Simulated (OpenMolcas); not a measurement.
**Multiconfigurational calculation, with input and output: Ni²⁺**

Ni²⁺, among 2 point charges of −2.4 e at 1.74 Å, linear (D∞h), whose field is part of the energies. Computed at this level: state-averaged CASSCF, active space 8 electrons in the shell 3d, basis ANO-RCC-VDZP, DKH2 scalar Hamiltonian, spin-orbit coupling by RASSI with atomic mean-field integrals (OpenMolcas).

**The input**
```
&GATEWAY
Coord
1

Ni 0.0 0.0 0.0
Basis=ANO-RCC-VDZP
Group=XYZ
NoMove
AngMom=0.0 0.0 0.0
AMFI
XField
1 Angstrom 0
0.000000 0.000000 1.740000 -2.400000
&SEWARD
&RASSCF
FileOrb=start.orb
Symmetry=1
Spin=3
nActEl=8 0 0
Inactive=3 6
Ras2=5 0
CIRoot=10 10 1
SDav=10
CIMx=300
Iter=120 100
PrWF=0.3
OrbListing=Nothing
MaxOrb=0
>>> COPY $Project.JobIph JOB001
&RASSCF
FileOrb=start.orb
Symmetry=1
Spin=1
nActEl=8 0 0
Inactive=3 6
Ras2=5 0
CIRoot=15 15 1
SDav=15
CIMx=300
Iter=120 100
PrWF=0.3
OrbListing=Nothing
MaxOrb=0
>>> COPY $Project.JobIph JOB002
&RASSI
NrOfJobIphs=2 10 15
1 2 3 4 5 6 7 8 9 10
1 2 3 4 5 6 7 8 9 10 11 12 13 14 15
IphNames
JOB001
JOB002
EJob
SpinOrbit
DIPRint=1.0
SOCoupling=1000.0
Subsets=2
Property=9
'ANGMOM' 1 'ANGMOM' 2 'ANGMOM' 3 'MLTPL  1' 1 'MLTPL  1' 2 'MLTPL  1' 3
'AMFI' 1 'AMFI' 2 'AMFI' 3
SOProperty=3
'ANGMOM' 1 'ANGMOM' 2 'ANGMOM' 3
```

The file start.orb holds starting orbitals from an earlier step. A driver script formed the levels outside the program, from RASSI's spin-orbit matrix and the active-space energies, averaged over the components of each term or state.

Hardware: 1 thread of Arm Neoverse N1, 90 GiB of memory available, shared host.

Run as:
```bash
OMP_NUM_THREADS=1 MOLCAS_MEM=1689 MOLCAS_PROJECT=a pymolcas a.inp > a.log  # once for each step of the input, in one work folder
```

**The program's output (extracts)**
```
--- SEWARD ---
Basis set label: NI.ANO-RCC...5S4P2D1F.

      Electronic valence basis set:
      ------------------
      Associated Effective Charge  28.000000 au
      Associated Actual Charge     28.000000 au
      Nuclear Model: Point charge

      Shell  nPrim  nBasis  Cartesian Spherical Contaminant
         s      21       5        X
         p      15       4        X
         d      10       2                 X
         f       6       1                 X
                  Relativistic Douglas-Kroll-Hess integrals:
                    - DKH order of Hamiltonian: 2
                    - DKH order of Properties : 0
                  Atomic mean-field integrals
--- RASSCF ---
Wave function specifications:
      -----------------------------

      Number of closed shell electrons          18
      Number of electrons in active shells       8
      Max number of holes in RAS1 space          0
      Max nr of electrons in RAS3 space          0
      Number of inactive orbitals                9
      Number of active orbitals                  5
      Number of secondary orbitals              20
      Spin quantum number                      1.0
      State symmetry                             1
Orbital specifications:
      -----------------------

      Symmetry species                           1   2
                                                ag  au
      Frozen orbitals                            0   0
      Inactive orbitals                          3   6
      Active orbitals                            5   0
      RAS1 orbitals                              0   0
      RAS2 orbitals                              5   0
      RAS3 orbitals                              0   0
      Secondary orbitals                         7  13
      Deleted orbitals                           0   0
      Number of basis functions                 15  19
      Number of CSFs                            10
      Number of root(s) required                10
      Iter CI   SX   CI       RASSCF       Energy    max ROT     max BLB   max BLB  Level Ln srch  Step   QN
          iter iter root      energy       change     param      element    value   shift minimum  type update
 Nr of preliminary CI iterations:   1
      Total energies have been shifted. Add                -1000.00 au
        1   1    7    0  -521.00764096    0.00E+00  -1.04E-01*   6  13 1  4.45E-01*  0.00   0.00    SX    NO
        2   1    8    0  -521.07496094   -6.73E-02*  1.07E-01*   5  11 2  2.72E-01*  0.20   0.00    SX    NO
        3   1    8    0  -521.09680728   -2.18E-02* -6.27E-02    6  12 2 -2.36E-01*  0.00   0.00    SX    NO
        4   1    8    0  -521.10001889   -3.21E-03*  7.72E-02    5  11 2  2.16E-01*  0.17   0.00    SX    NO
        5   1    8    0  -521.10596800   -5.95E-03* -4.59E-02    6  12 2 -2.13E-01*  0.00   0.52    SX   YES
        6   1    8    0  -521.12827425   -2.23E-02*  2.42E-02    5  11 2  1.17E-01*  0.10   0.63    QN   YES
        7   1    7    0  -521.13990944   -1.16E-02*  7.12E-03    6  13 1 -1.15E-02*  0.03   1.09    QN   YES
        8   1    6    0  -521.14005877   -1.49E-04* -3.11E-03    5  12 1  2.14E-03*  0.03   1.13    QN   YES
        9   1    6    0  -521.14007798   -1.92E-05* -1.72E-03    7  14 1  1.36E-03*  0.03   1.56    LS   YES
       10   1    6    0  -521.14008079   -2.81E-06* -2.60E-04    5  11 2 -1.01E-03*  0.03   1.00    QN   YES
       11   1    5    0  -521.14008169   -9.00E-07* -5.19E-05    5  11 2 -1.04E-04*  0.03   1.11    QN   YES
       12   1    4    0  -521.14008170   -9.92E-09  -2.16E-06    6  12 2  3.06E-06   0.03   1.01    QN   YES
      Convergence after 12 iterations
       13   1    4    0  -521.14008170   -8.19E-12  -2.16E-06    6  12 2  6.20E-07   0.03   1.01    QN   YES
      Natural orbitals and occupation numbers for root  1
      sym 1:   1.960014   1.039986   2.000000   1.039986   1.960014
      Natural orbitals and occupation numbers for root  2
      sym 1:   2.000000   1.113239   1.113239   1.886761   1.886761
      Natural orbitals and occupation numbers for root  3
      sym 1:   2.000000   1.886761   1.113239   1.113239   1.886761
::    RASSCF root number  1 Total energy:  -1521.19563308
::    RASSCF root number  2 Total energy:  -1521.19200258
::    RASSCF root number  3 Total energy:  -1521.19200258
::    RASSCF root number  4 Total energy:  -1521.16107341
::    RASSCF root number  5 Total energy:  -1521.16107341
::    RASSCF root number  6 Total energy:  -1521.14962054
::    RASSCF root number  7 Total energy:  -1521.14962054
::    RASSCF root number  8 Total energy:  -1521.09177389
::    RASSCF root number  9 Total energy:  -1521.09177389
::    RASSCF root number 10 Total energy:  -1521.01624311
--- RASSCF ---
Wave function specifications:
      -----------------------------

      Number of closed shell electrons          18
      Number of electrons in active shells       8
      Max number of holes in RAS1 space          0
      Max nr of electrons in RAS3 space          0
      Number of inactive orbitals                9
      Number of active orbitals                  5
      Number of secondary orbitals              20
      Spin quantum number                      0.0
      State symmetry                             1
Orbital specifications:
      -----------------------

      Symmetry species                           1   2
                                                ag  au
      Frozen orbitals                            0   0
      Inactive orbitals                          3   6
      Active orbitals                            5   0
      RAS1 orbitals                              0   0
      RAS2 orbitals                              5   0
      RAS3 orbitals                              0   0
      Secondary orbitals                         7  13
      Deleted orbitals                           0   0
      Number of basis functions                 15  19
      Number of CSFs                            15
      Number of root(s) required                15
      Iter CI   SX   CI       RASSCF       Energy    max ROT     max BLB   max BLB  Level Ln srch  Step   QN
          iter iter root      energy       change     param      element    value   shift minimum  type update
 Nr of preliminary CI iterations:   1
      Total energies have been shifted. Add                -1000.00 au
        1   1    7    0  -521.05688711    0.00E+00  -5.17E-03    8  15 1 -1.01E-02*  0.01   0.00    SX    NO
        2   1    8    0  -521.05691713   -3.00E-05*  3.65E-03    6  12 2 -1.34E-02*  0.00   0.00    SX    NO
        3   1    8    0  -521.05688295    3.42E-05*  4.59E-03    6  12 2  1.31E-02*  0.01   0.00    SX    NO
        4   1    8    0  -521.05683577    4.72E-05*  4.81E-03    6  12 2 -1.55E-02*  0.00   0.00    SX    NO
        5   1    8    0  -521.05677270    6.31E-05*  3.91E-03    6  12 2  1.76E-02*  0.01   0.47    SX   YES
        6   1    7    0  -521.05697938   -2.07E-04*  1.21E-03    6  12 2 -8.32E-03*  0.00   0.68    QN   YES
        7   1    5    0  -521.05703767   -5.83E-05*  2.46E-05    6  12 2 -4.43E-05   0.00   1.00    QN   YES
        8   1    5    0  -521.05703768   -4.03E-09  -2.61E-05    6   9 1  1.29E-05   0.00   1.72    QN   YES
      Convergence after  8 iterations
        9   1    5    0  -521.05703768   -1.16E-09  -2.61E-05    6  12 2  3.41E-06   0.00   1.72    QN   YES
      Natural orbitals and occupation numbers for root  1
      sym 1:   1.949830   1.965066   0.170208   1.965066   1.949830
      Natural orbitals and occupation numbers for root  2
      sym 1:   2.000000   1.036387   1.963613   1.036387   1.963613
      Natural orbitals and occupation numbers for root  3
      sym 1:   2.000000   1.963613   1.036387   1.036387   1.963613
::    RASSCF root number  1 Total energy:  -1521.12821528
::    RASSCF root number  2 Total energy:  -1521.11892945
::    RASSCF root number  3 Total energy:  -1521.11892945
::    RASSCF root number  4 Total energy:  -1521.11748476
::    RASSCF root number  5 Total energy:  -1521.11748476
::    RASSCF root number  6 Total energy:  -1521.07300115
::    RASSCF root number  7 Total energy:  -1521.06771934
::    RASSCF root number  8 Total energy:  -1521.06771934
::    RASSCF root number  9 Total energy:  -1521.06740382
::    RASSCF root number 10 Total energy:  -1521.06740382
::    RASSCF root number 11 Total energy:  -1521.03638725
::    RASSCF root number 12 Total energy:  -1521.03638725
::    RASSCF root number 13 Total energy:  -1520.98243066
::    RASSCF root number 14 Total energy:  -1520.98243066
::    RASSCF root number 15 Total energy:  -1520.87363814
--- RASSI ---
SPIN-FREE ENERGIES:
  (Shifted by EMIN (a.u.) =      -1521.1956330817)

 SF State       Relative EMIN(au)   Rel lowest level(eV)    D:o, cm**(-1)      L_eff

     1             0.0000000000        0.0000000000              0.0000         2.8
     2             0.0036305062        0.0987911063            796.8040         2.7
     3             0.0036305062        0.0987911063            796.8040         2.7
     4             0.0345596725        0.9404165980           7584.9714         2.9
     5             0.0345596725        0.9404165980           7584.9714         2.9
     6             0.0460125465        1.2520651755          10098.5867         3.0
     7             0.0460125465        1.2520651755          10098.5867         3.0
    11             0.0674178003        1.8345318038          14796.4969         3.2
    12             0.0767036355        2.0872122529          16834.5021         3.2
    13             0.0767036355        2.0872122529          16834.5021         3.2
    14             0.0781483202        2.1265241267          17151.5738         2.3
    15             0.0781483202        2.1265241267          17151.5738         2.3
     8             0.1038591943        2.8261526519          22794.4584         1.4
     9             0.1038591943        2.8261526519          22794.4584         1.4
    16             0.1226319286        3.3369847752          26914.5973         2.9
    17             0.1279137416        3.4807102298          28073.8213         2.8
    18             0.1279137416        3.4807102298          28073.8213         2.8
    19             0.1282292576        3.4892958557          28143.0690         3.7
    20             0.1282292576        3.4892958557          28143.0690         3.7
    21             0.1592458294        4.3332997717          34950.4197         4.0
    22             0.1592458294        4.3332997717          34950.4197         4.0
    10             0.1793899697        4.8814497552          39371.5475         1.2
    23             0.2132024215        5.8015334403          46792.5229         4.0
    24             0.2132024215        5.8015334403          46792.5229         4.0
    25             0.3219949369        8.7619285965          70669.7201         0.4
     Dipole printing threshold changed to   1.00000000E+00
Eigenvalues of complex Hamiltonian:
   -----------------------------------
  (Shifted by EMIN (a.u.) =      -1521.1956330817)

 SO State       Relative EMIN(au)   Rel lowest level(eV)    D:o, cm**(-1)     J-value

     1            -0.0031855650        0.0000000000              0.0000         3.8
     2            -0.0023722126        0.0221324458            178.5102         3.5
     3            -0.0023722126        0.0221324458            178.5102         3.5
     4             0.0016056114        0.1303745510           1051.5417         2.8
     5             0.0016056114        0.1303745510           1051.5417         2.8
     6             0.0051985393        0.2281430994           1840.0982         2.7
     7             0.0055118408        0.2366684664           1908.8599         2.4
     8             0.0055118408        0.2366684664           1908.8599         2.4
     9             0.0078827970        0.3011854720           2429.2247         1.8
    10             0.0310070749        0.9304291299           7504.4170         2.6
    11             0.0310070749        0.9304291299           7504.4170         2.6
    12             0.0343218201        1.0206279426           8231.9195         2.7
    13             0.0343218201        1.0206279426           8231.9195         2.7
    14             0.0376033859        1.1099238965           8952.1400         2.3
    15             0.0376033859        1.1099238965           8952.1400         2.3
    16             0.0413273259        1.2112574649           9769.4503         1.5
    17             0.0413273259        1.2112574649           9769.4503         1.5
    18             0.0464865675        1.3516475814          10901.7730         1.5
    19             0.0464865675        1.3516475814          10901.7730         1.5
    20             0.0504208384        1.4587045461          11765.2456         1.3
    21             0.0504208384        1.4587045461          11765.2456         1.3
    22             0.0676933854        1.9287144951          15556.1315         3.2
    23             0.0768658314        2.1783094652          17569.2507         3.1
    24             0.0768658314        2.1783094653          17569.2507         3.1
    25             0.0785428516        2.2239435098          17937.3141         1.5
    26             0.0785428516        2.2239435098          17937.3141         1.5
    27             0.1026580000        2.8801501270          23229.9774         1.4
    28             0.1026580000        2.8801501270          23229.9774         1.4
    29             0.1034056410        2.9004944757          23394.0656         1.7
    30             0.1034056410        2.9004944758          23394.0656         1.7
    31             0.1047738395        2.9377250523          23694.3505         1.5
    32             0.1052983414        2.9519974763          23809.4653         1.4
    33             0.1230511371        3.4350756591          27705.7537         2.8
    34             0.1285036963        3.5834473522          28902.4521         2.6
    35             0.1285036963        3.5834473523          28902.4521         2.6
    36             0.1285119463        3.5836718464          28904.2627         3.2
    37             0.1285119463        3.5836718464          28904.2627         3.2
    38             0.1593172259        4.4219262082          35665.2401         2.8
    39             0.1593172259        4.4219262082          35665.2401         2.8
    40             0.1794010197        4.9684340797          40073.1234         1.7
    41             0.1795457173        4.9723715014          40104.8808         1.5
Weights of the five most important spin-orbit-free states for each spin-orbit state.

 SO State  Total energy (au)           Spin-free states, spin, and weights
 -------------------------------------------------------------------------------------------------------
    1        -0.003186       1 1.0  0.7223    2 1.0  0.1380    3 1.0  0.1380   11 0.0  0.0014   16 0.0  0.0001
    2        -0.002372       1 1.0  0.7145    2 1.0  0.2282    3 1.0  0.0536   12 0.0  0.0012    5 1.0  0.0010
    3        -0.002372       1 1.0  0.7145    3 1.0  0.2282    2 1.0  0.0536   13 0.0  0.0012    4 1.0  0.0010
    4         0.001606       3 1.0  0.4944    2 1.0  0.4944    4 1.0  0.0049    5 1.0  0.0044   15 0.0  0.0009
    5         0.001606       3 1.0  0.4944    2 1.0  0.4944    5 1.0  0.0049    4 1.0  0.0044   14 0.0  0.0009
    6         0.005199       2 1.0  0.5000    3 1.0  0.5000    9 1.0  0.0000    8 1.0  0.0000    1 1.0  0.0000
    7         0.005512       3 1.0  0.7084    1 1.0  0.2839    4 1.0  0.0034    5 1.0  0.0034   18 0.0  0.0004
    8         0.005512       2 1.0  0.7084    1 1.0  0.2839    5 1.0  0.0034    4 1.0  0.0034   17 0.0  0.0004
    9         0.007883       2 1.0  0.3592    3 1.0  0.3592    1 1.0  0.2766   11 0.0  0.0037   16 0.0  0.0012
   10         0.031007       5 1.0  0.4839    4 1.0  0.4839    7 1.0  0.0158    6 1.0  0.0158   21 0.0  0.0003
   11         0.031007       5 1.0  0.4839    4 1.0  0.4839    6 1.0  0.0158    7 1.0  0.0158   22 0.0  0.0003
   12         0.034322       5 1.0  0.9654    6 1.0  0.0118    7 1.0  0.0118    2 1.0  0.0046    3 1.0  0.0046
```

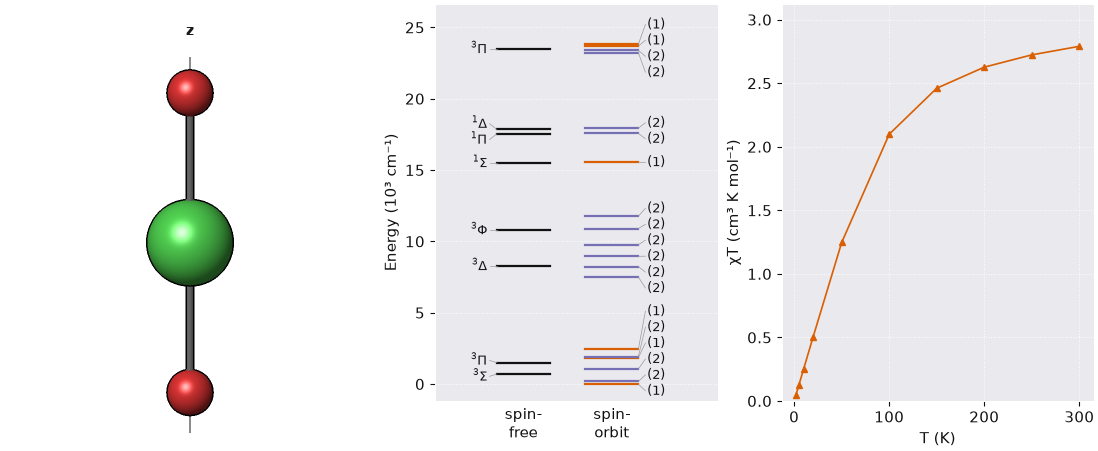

Fig. 1: Ni²⁺ (3d⁸) among 2 point charges of −2.4 e at 1.74 Å, arranged as: linear (D∞h), with its levels and susceptibility. Labels give the representation in O, Td, D4 or D3 as the site allows (double group for half-integer spin) where it could be assigned and, in brackets, the degeneracy; spin-free states, where drawn, share the zero of the spin-orbit levels. Powder susceptibility by Van Vleck's formula. The ground level is non-degenerate, 100 % from states of spin multiplicity 3. The next level lies at 179 cm⁻¹. The lowest spin-free state is ³Σ, from the free-ion F term; of the same spin there follow at 797 cm⁻¹ (³Π), 7,580 cm⁻¹ (³Δ) and 10,100 cm⁻¹ (³Φ) above it. χT is 0.0505 cm³ K mol⁻¹ at 2 K and 2.79 at 300 K, an effective moment of 4.72 μB.

**Results in brief**

| quantity | value |
| --- | --- |
| outcome | converged |
| energy of the lowest spin-free term | −1521.19563 hartree |
| energy of the lowest spin-orbit level | −1521.19882 hartree |
| largest spread among components of a term | 0.0 cm⁻¹ |
| wall time | 8.6 s |
| peak memory | 0.35 GiB |

**Remarks**

Without dynamic correlation the splittings between terms come out too large, often by 20 to 50 %. Limits: point charges lack covalency, field too small at true ligand charges.
